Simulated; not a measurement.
**CdF2: optical spectrum from first principles**

Aim: the dielectric function of CdF2, and the optical constants that follow from it.

Calculated with an electronic-structure code; DFT, PBE, plane-wave PAW, default files, scalar-relativistic, independent-particle optical response without local fields.

**1. The structure**

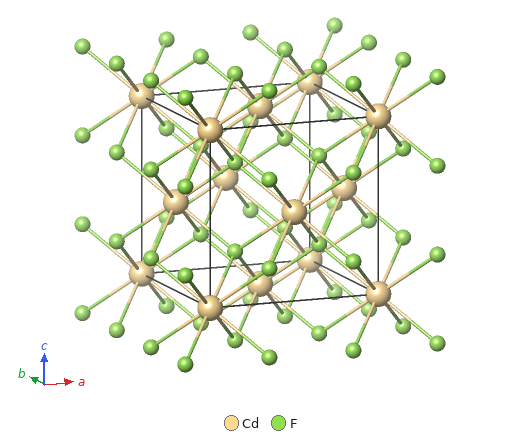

The starting structure, seen slightly off an axis (cadmium orange, fluorine green). This picture shows the conventional cell, with its axes. Some periodic images of atoms are drawn too.

**2. Ground state and bands**

First the ground state: is it a metal or has it a gap?

This step: DFT, PBE, plane-wave PAW, default files, scalar-relativistic, ground state.

Contents of input.yaml:

```yaml
crystal:
  lattice:
    - [0.0, 2.694, 2.694]
    - [2.694, 0.0, 2.694]
    - [2.694, 2.694, 0.0]
  atoms:
    - { symbol: Cd, position: [0.0, 0.0, 0.0] }
    - { symbol: F, position: [0.75, 0.75, 0.75] }
    - { symbol: F, position: [0.25, 0.25, 0.25] }
kpoints:
  mp_grid: { grid: [7, 7, 7] }
  band_path:
    path:
      - [[0.0, 0.0, 0.0], [0.5, 0.0, 0.5], [0.5, 0.25, 0.75], [0.375, 0.375, 0.75], [0.0, 0.0, 0.0], [0.5, 0.5, 0.5], [0.625, 0.25, 0.625], [0.5, 0.25, 0.75], [0.5, 0.5, 0.5], [0.375, 0.375, 0.75]]
      - [[0.625, 0.25, 0.625], [0.5, 0.0, 0.5]]
    npoints: 6
scf:
  occupations: { method: fermi_dirac, width: 0.05 }
  n_extra_bands: 7
hamiltonian:
  xc: pbe
  pseudopotentials: { kind: paw }
output:
  forces: true
  stress: true
  populations: true
  write_bands: true
  write_density: true
  write_potential: true
  elf: true
  volumetric_format: npy
```

Started as:

```console
$ dft run input.yaml --threads 4 --pin off --max-ram 8192MiB --backend cpu --events-out ev --progress --plain --runs-dir out
```

Numbers of over 12 decimals in the logs are rounded to 6 here.

The program printed:

```text
scf.n_extra_bands = 7 over 17 filled bands (N_el = 34.0): the run solves 24 bands
Engine: dft, aarch64-unknown-linux-gnu
Pseudopotentials: kind: paw
Pseudopotential: Cd, paw, valence charge 20, recommended cutoff 420 eV (normal), Cd.paw
Pseudopotential: F, paw, valence charge 7, recommended cutoff 420 eV (normal), F.paw
Functional definition: PBE
  parameter kappa = 0.804
  parameter beta = 0.066725
  exchange = pbe_x(kappa = kappa, mu = beta*pi^2/3)
  correlation = pbe_c(beta = beta)
Crystal: 3 atoms, lattice volume = 39.104 Å³
Basis set: ecut = 420 eV, 749 PW (Γ), exchange–correlation on 54×54×54 points (8 copies of the dense FFT grid, shifted against one another)
Bands: 24, of which v1, the nominal top of the filled ones, is band 17 counted from 1 (16 counted from 0)
Symmetry: 48 space group operations
Space group: Fm-3m (ITA 225), of the structure as read, at distance tolerance 3.4e-5 Å
k-points: 20 of 343
Non-local potential: Cd, projectors of the file, l = 0: 3, l = 1: 2, l = 2: 2, l = 3: 1
Non-local potential: F, projectors of the file, l = 0: 2, l = 1: 2, l = 2: 1
PAW form: soft (Blöchl's): semilocal exchange-correlation on the pseudo side does not see the compensation charge
PAW one-centre angular grid: Cd, 590 points (default); XC on 64 Gauss nodes
PAW one-centre angular grid: F, 110 points (default); XC on 64 Gauss nodes
Initial density: superposition of atomic densities (neutral atoms: chi_scale 0, normalization atom), corrected by the library's trained network
Initial wavefunctions: pseudopotential atomic-orbital guess
Functional: x = pbe(κ = 0.804, μ = 0.219515), c = pbe(β = 0.066725)
SCF iter   1: F=—  HF=-9872.134655 eV  |F-HF|=—  |Δ(HF+E_count)|=         —  Δρ=5.59e-4  dr2=1.89e-5  ethr=1.77e-3  ⟨swp⟩=5.7  Hψ=2016  notcnv=0  defer=10
preconditioner: auto → none  [insulator: Δε(μ)=3.159 eV  Ē_g=19.931 eV  σ=0.050 eV  W_gap=1.00  n_scr=14 (ndim 8)  ℏωp=30.3 eV  f_vac=0.125  D(μ)=0.00/eV (n_scr^D=0)  ε∞_Penn≈3.3]
SCF iter   2: F=—  HF=-9872.135587 eV  |F-HF|=—  |Δ(HF+E_count)|=   9.32e-4  Δρ=3.03e-4  dr2=1.52e-5  ethr=5.55e-8  ⟨swp⟩=3.0  Hψ=1128  notcnv=0  defer=20
SCF iter   3: F=—  HF=-9872.135641 eV  |F-HF|=—  |Δ(HF+E_count)|=   5.38e-5  Δρ=1.72e-4  dr2=1.48e-6  ethr=4.47e-8  ⟨swp⟩=2.1  Hψ=673  notcnv=0  defer=20
SCF iter   4: F=—  HF=-9872.135678 eV  |F-HF|=—  |Δ(HF+E_count)|=   3.79e-5  Δρ=6.38e-5  dr2=4.56e-7  ethr=4.35e-9  ⟨swp⟩=2.0  Hψ=694  notcnv=0  defer=20
iter 5 did not close the SCF: its close was put off for the readings that it lacked (scf_convergence_deferred on its scf_iter line)
SCF iter   5: F=-9872.135682 eV  HF=-9872.135682 eV  |F-HF|=1.96e-8  |Δ(HF+E_count)|=   3.41e-6  Δρ=1.73e-5  dr2=7.41e-8  ethr=1.34e-9  ⟨swp⟩=2.0  Hψ=692  notcnv=0  defer=20
SCF iter   6: F=-9872.135682 eV  HF=-9872.135682 eV  |F-HF|=6.37e-10  |Δ(HF+E_count)|=   6.36e-8  Δρ=4.52e-6  dr2=4.40e-9  ethr=2.18e-10  ⟨swp⟩=8.8  Hψ=2881  notcnv=0
SCF 1 converged in 6 iterations: F = -9872.135682 eV  dr2 = 4.40e-9
  greatest PAW one-centre occupation: 1.000 electrons in one spin orbital (limit 2), on the Cd atom at site 0 (counted from 0), in its partial waves of l = 1
NSCF: frozen V_eff on 62 k-points
SCF converged after 6 iterations
Free energy (F): -9872.135682 eV
Harris-Foulkes:  -9872.135682 eV  (|F-HF|=6.37e-10)
Internal energy: -9872.135682 eV  (E = F + TS)
E sigma→0 (E₀):  -9872.135682 eV
Fermi energy:    8.066659 eV
--- Per-component energies (eV) ---
  E_band       = -480.600042
  E_kinetic    = 918.929208
  E_local      = -4235.411454  (includes V_loc(G=0)·N_el)
  E_nonlocal   = 184.216662
  E_hartree    = 1877.299288
  E_xc         = -335.365319
  E_vxc        = -424.896792  (∫ρ·V_xc dr)
  E_paw        = -4487.951571  (= ΣΔE_a)
  E_vpaw       = -678.038737  (= ΣTr[D̂ρ^β])
  E_aug_tail   = 0.004137  (compensation charges beyond the density's cutoff)
  E_ewald      = -3793.856633
  E_smearing   = -0.000000  (= −TS)
  E_closure    = -0.000000  (closes the sum)
  Σ components = -9872.135682   (vs F -9872.135682, Δ=0.00e0)
--- Forces (eV/Å), atoms counted from 1 ---
  atom   1  Cd    -0.00000000     0.00000000    -0.00000000
  atom   2  F      0.00000000    -0.00000000     0.00000000
  atom   3  F      0.00000000    -0.00000000    -0.00000000
  max |Σ_I F_I| component: 8.10e-18 eV/Å
--- Stress (GPa, compression-positive) ---
        5.456841       0.000000       0.000000
       -0.000000       5.456841       0.000000
        0.000000       0.000000       5.456841
  P = ⅓ Tr σ = 5.4568 GPa (54.568 kbar)
--- Band table (eV; the first three rows and the last of 20) ---
  k-point 0: bands = [... 13 lower, 5.4665, 5.9461, 5.9461, 5.9461, 9.5444, 19.1451, 19.1451, 19.1451, ... 3 higher]
  k-point 1: bands = [... 13 lower, 5.3315, 5.7885, 5.9605, 5.9605, 10.2789, 18.2685, 19.4429, 19.4429, ... 3 higher]
  k-point 2: bands = [... 13 lower, 4.9840, 5.1225, 6.0045, 6.0045, 11.8352, 16.9434, 20.1726, 20.1726, ... 3 higher]
  k-point 19: bands = [... 13 lower, 4.6166, 5.1452, 5.8960, 6.3848, 14.4419, 17.4847, 17.8002, 19.3496, ... 3 higher]
--- Löwdin populations: 3 sites ---
  site symbol       q [e]
     0     Cd     18.4514
     1      F      7.7066
     2      F      7.7066
  spilling = 0.003979 (of n_electrons = 34.000000)
```

Elapsed: 0.83 s, on 4 threads of Arm Neoverse V1, shared host; peak memory 0.3 GiB; 2.7 s of CPU time.

Numbers from this step:

```
free energy                  : -9872.1357 eV
Fermi energy                 : 8.067 eV
gap by band count            : 3.160 eV
electrons                    : 34
symmetry operations          : 48
pressure                     : 5.457 GPa
gap on the k-mesh            : 3.160 eV
volume                       : 39.10 Å³
gap on the path              : 3.101 eV
least direct gap on the path : 3.598 eV
```

There is a gap, 3.10 eV on the path, so no carriers' term is needed. The cell is left with a pressure of 5.5 GPa, as it stands unrelaxed at this level.

Electronic bands along the path, in eV, zero at the Fermi level; v1 is the highest filled band, c1 the lowest empty one:

```
    point     v4     v3     v2     v1    c1     c2     c3     c4
        Γ  -2.60  -2.12  -2.12  -2.12  1.48  11.08  11.08  11.08
        X  -4.58  -2.13  -1.71  -1.71  6.41   8.06  10.32  12.65
        W  -3.15  -3.15  -2.23  -1.62  6.47   9.88  10.08  10.08
        K  -3.94  -2.58  -1.97  -1.82  6.36   9.14   9.52  12.85
        Γ  -2.60  -2.12  -2.12  -2.12  1.48  11.08  11.08  11.08
        L  -3.46  -3.46  -2.02  -2.02  5.57   7.54  12.88  12.88
        U  -3.94  -2.58  -1.97  -1.82  6.36   9.14   9.52  12.85
        W  -3.15  -3.15  -2.23  -1.62  6.47   9.88  10.08  10.08
        L  -3.46  -3.46  -2.02  -2.02  5.57   7.54  12.88  12.88
        K  -3.94  -2.58  -1.97  -1.82  6.36   9.14   9.52  12.85
jump to U  -3.94  -2.58  -1.97  -1.82  6.36   9.14   9.52  12.85
        X  -4.58  -2.13  -1.71  -1.71  6.41   8.06  10.32  12.65
```

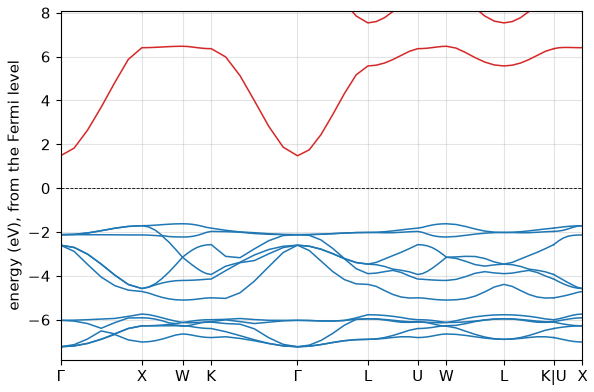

Electronic bands along the path; lines of filled and empty bands in two colours.

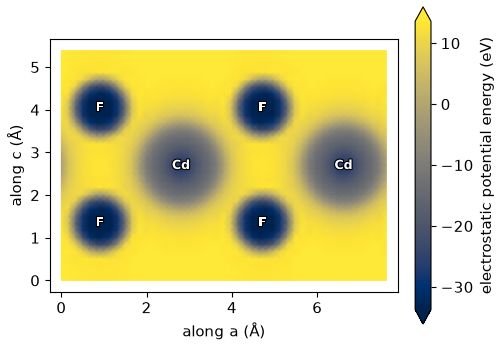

Electrostatic potential energy in the ac plane of a cell with a along [110], b along [-110] and c along [001] of the cube at fractional y = 0.000, with atoms of Cd and F within 0.2 Å of it. With pseudopotentials it is smooth inside the atoms' cores, unlike the true potential. The map starts off the cell's origin, so that atoms lie inside it.

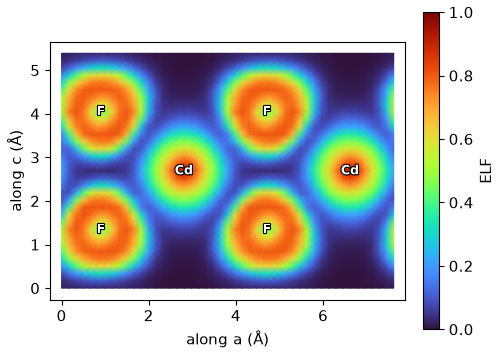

ELF in the ac plane of a cell with a along [110], b along [-110] and c along [001] of the cube at fractional y = 0.000, with atoms of Cd and F within 0.2 Å of it. It is the smooth field of the valence electrons, not physical close to the nuclei. The map starts off the cell's origin, so that atoms lie inside it.

**3. Spectrum**

The spectrum is a sum over vertical transitions between filled and empty bands at the fixed density, so many empty bands are needed.

This step: DFT, PBE, plane-wave PAW, default files, scalar-relativistic, independent-particle optical response without local fields.

input.yaml, the sections that differ from step 2:

```yaml
kpoints:
  mp_grid: { grid: [7, 7, 7] }
scf:
  occupations: { method: fixed }
output:
  optics:
    e_range: [0, 22]
    de: 0.05
    sigma: 0.2
    nscf_kmesh: { grid: [10, 10, 10] }
    bands: { spectra_wanted_up_to: 22 }
# crystal, hamiltonian: as in step 2
```

The program printed:

```text
[...]
Crystal: 3 atoms, lattice volume = 39.104 Å³
Basis set: ecut = 420 eV, 749 PW (Γ)
Bands: 21, of which v1, the nominal top of the filled ones, is band 17 counted from 1 (16 counted from 0)
Symmetry: 48 space group operations
[...]
k-points: 20 of 343
[...]
SCF iter   1: F=—  HF=-9872.134597 eV  |F-HF|=—  |Δ(HF+E_count)|=         —  Δρ=5.66e-4  dr2=2.02e-5  ethr=1.77e-3  ⟨swp⟩=4.2  Hψ=1511  notcnv=0  defer=29
[...]
SCF iter   8: F=-9872.135558 eV  HF=-9872.135558 eV  |F-HF|=7.28e-12  |Δ(HF+E_count)|=  4.73e-11  Δρ=8.26e-8  dr2=1.68e-12  ethr=1.00e-12  ⟨swp⟩=5.2  Hψ=1293  notcnv=0
SCF 1 converged in 8 iterations: F = -9872.135558 eV  dr2 = 1.68e-12
[...]
NSCF: frozen V_eff on 47 k-points
[...]
output.optics: what the bands over the 39 summed would add to eps1, eps2 and the energy-loss function is held between a lower and an upper bound (6 Lanczos steps). eps1, eps2 and their loss function (loss_summed_bands) are given on every row as the summed bands alone make them. Along an axis, on a row where the two bounds hold the loss function to about 1 % of the greater of itself and 0.5 % of |1/eps|, its cell (loss_completed) is given, with the completed eps1 and eps2 that it is formed of (a cell that is left empty reads nan in the table and null in the record). The two bounds hold it so along every axis on all 441 rows up to 22.000 eV. [rest of the remark cut]
SCF converged after 8 iterations
Free energy (F): -9872.135558 eV
[...]
Internal energy: -9872.135558 eV  (E = F + TS)
E sigma→0 (E₀):  -9872.135558 eV
Fermi energy:    6.384815 eV
[...]
--- Band table (eV; the first three rows and the last of 20) ---
  k-point 0: bands = [... 13 lower, 5.4665, 5.9462, 5.9462, 5.9462, 9.5441, 19.1448, 19.1448, 19.1448]
  k-point 1: bands = [... 13 lower, 5.3315, 5.7886, 5.9605, 5.9605, 10.2786, 18.2683, 19.4426, 19.4426]
  k-point 2: bands = [... 13 lower, 4.9840, 5.1225, 6.0046, 6.0046, 11.8350, 16.9432, 20.1723, 20.1723]
  k-point 19: bands = [... 13 lower, 4.6166, 5.1453, 5.8961, 6.3848, 14.4416, 17.4846, 17.8000, 19.3493]
```

The job ended after 5.7 s (4 threads; peak memory 0.68 GiB).

This step gave:

| Item | Value |
| --- | --- |
| electronic dielectric constant ε∞, mean over x, y and z (by symmetry where fewer were run) | 2.945 |
| absorption onset, first axis (α over 10⁴ cm⁻¹, or the direct gap if that lies higher) | 3.826 eV |
| main peak of Im epsilon, first axis | 10.30 eV |
| photocurrent from vertical transitions in a film 500 nm thick on a perfect mirror (two passes), AM1.5G, no front reflection, all carriers collected | 0.1377 mA/cm² |
| least direct gap on the mesh | 3.598 eV |
| bands summed | 39 |
| spectra valid up to | 36.49 eV |
| program's estimate of the k-sum error in Im epsilon | 0.18 % |
| electrons in the f-sum | 16.12 |

The Im ε, any direction has structure finer than the step of the table below, so its rows give means over 1 eV, whole bins alone (the curve runs from 0 to 22 eV). Peaks (eV: height): 10.3: 3.05, 12.4: 2.64, 13.8: 2.86, 17.6: 1.42, 20.9: 1.23.

The Im ε, any direction by photon energy; means over each step:

```
photon energy (eV)  Im ε, any direction
                 2                    0
                 3               4.6e-4
                 4                0.333
                 5                 1.09
                 6                 1.29
                 7                 1.33
                 8                 1.17
                 9                 1.23
                10                 2.24
                11                 1.47
                12                 1.73
                13                 1.88
                14                 2.65
                15                 1.85
                16                 1.13
                17                0.882
                18                 1.14
                19                0.799
                20                0.876
                21                 1.16
```

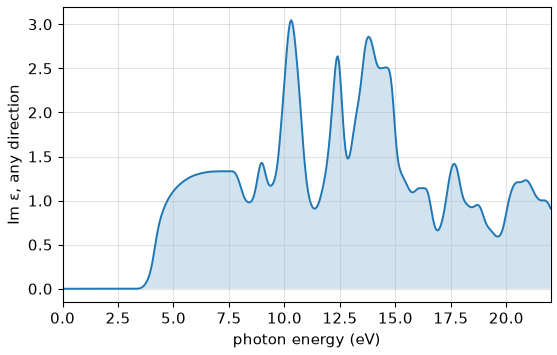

Im ε, any direction, plotted against photon energy.

Table of Re ε, any direction by photon energy:

```
photon energy (eV)  Re ε, any direction
                 0                 2.95
                 1                 2.97
                 2                 3.05
                 3                 3.23
                 4                 3.84
                 5                 3.50
                 6                 3.10
                 7                 2.83
                 8                 2.52
                 9                 2.83
                10                 3.45
                11                 1.39
                12                 2.96
                13                 2.31
                14                 1.34
                15                0.118
                16                0.908
                17                 1.27
                18                0.888
                19                0.988
                20                 1.67
                21                 1.16
                22                 1.02
```

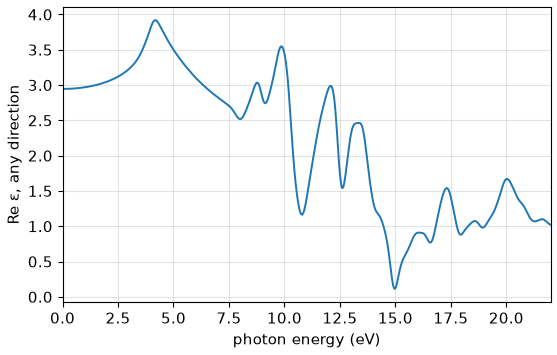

Re ε, any direction, plotted against photon energy.

Values under 1 per cm are given as 1. Table of absorption coefficient, any direction by photon energy:

```
photon energy (eV)  absorption coefficient, any direction (1/cm)
              0.00                                             1
              2.00                                             1
              4.00                                         24907
              6.00                                         2.2e5
              8.00                                         2.9e5
             10.00                                         6.1e5
             12.00                                         5.5e5
             14.00                                         1.3e6
             16.00                                         8.5e5
             18.00                                         9.2e5
             20.00                                         6.6e5
             22.00                                         9.3e5
```

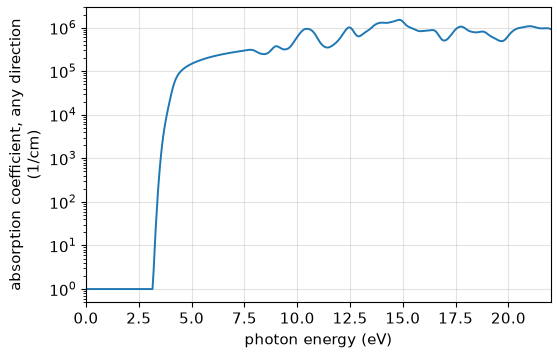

Absorption coefficient, any direction against photon energy.

The loss function −Im 1/ε at q → 0, any direction has structure finer than the step of the table below, so its rows give means over 1 eV, whole bins alone (the curve runs from 0 to 22 eV). Peaks (eV: height): 10.8: 0.402, 12.7: 0.317, 15.2: 0.682, 16.6: 0.638, 18.0: 0.552.

Loss function −Im 1/ε at q → 0, any direction against energy loss; means over each step:

```
energy loss (eV)  loss function −Im 1/ε at q → 0, any direction
               3                                         4.0e-5
               4                                         0.0220
               5                                         0.0811
               6                                          0.114
               7                                          0.136
               8                                          0.141
               9                                          0.123
              10                                          0.152
              11                                          0.291
              12                                          0.163
              13                                          0.235
              14                                          0.286
              15                                          0.536
              16                                          0.574
              17                                          0.414
              18                                          0.485
              19                                          0.443
              20                                          0.276
              21                                          0.423
```

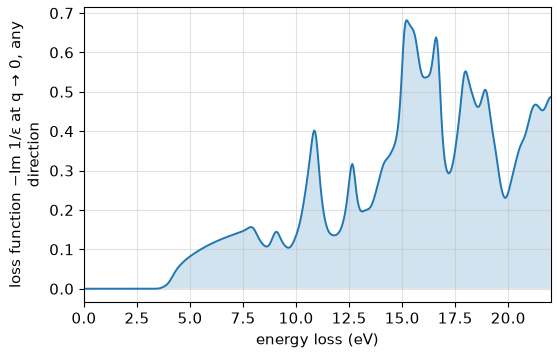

Loss function −Im 1/ε at q → 0, any direction, plotted against energy loss.

Refractive index n and extinction k against photon energy:

```
photon energy (eV)      n       k
                 0   1.72       0
                 1   1.72       0
                 2   1.75       0
                 3   1.80       0
                 4   1.96  0.0614
                 5   1.89   0.293
                 6   1.80   0.359
                 7   1.72   0.386
                 8   1.63   0.362
                 9   1.73   0.411
                10   1.95   0.603
                11   1.27   0.478
                12   1.78   0.452
                13   1.60   0.496
                14   1.48   0.920
                15  0.971   0.908
                16   1.09   0.521
                17   1.16   0.296
                18   1.07   0.506
                19   1.06   0.376
                20   1.33   0.324
                21   1.19   0.509
                22   1.09   0.417
```

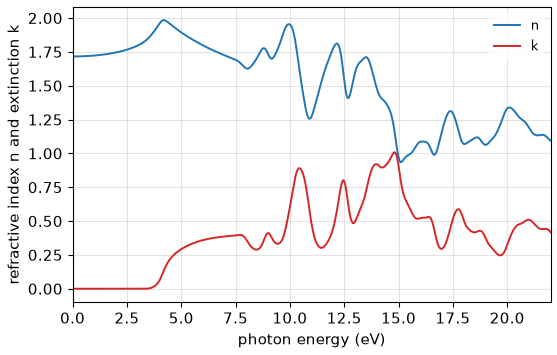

Refractive index n and extinction k, plotted against photon energy.

(Continued in part 2 of 2.)

[Logs are printed without paths, hosts, clocks, repeated set-up lines and the standing remarks that a program may print on its own settings, such as how far it seeks lower states.]

[Hosts, paths, dates, database ids (printed as entryN), source tags and the programs' standing remarks are cut or masked in the printed files.]
